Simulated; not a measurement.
# F on the O site in ZnO: how the atoms around it move

F on the O site in ZnO, a crystal with space group P6₃mc: charge state −1, in a supercell of 72 atoms whose total spin moment was set to 2 μB. The atoms were relaxed with r²SCAN.

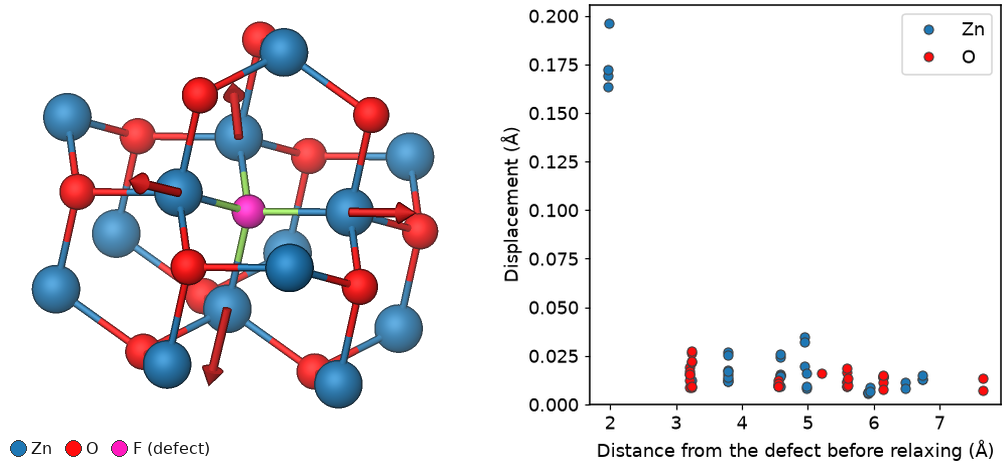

Left: the surroundings of the defect before relaxing, with arrows 8 times as long as the displacements. Right: how far each other atom moves.

The nearest neighbours of the F atom are four Zn. Their distance from it grows from 1.97 to 2.15 Å on average. The largest displacement of another atom is 0.20 Å; beyond 4.9 Å, half the shortest distance between a defect and its periodic image, no atom moves by more than 0.04 Å.

Cost of the run (relaxation of atoms, r2SCAN, spin-polarised, Zn36O35F, 72 atoms, charge -1, k-mesh 1×1×1, cutoff 500 eV): 8.5 min of wall time on 4 threads of Arm Neoverse V2, shared host.
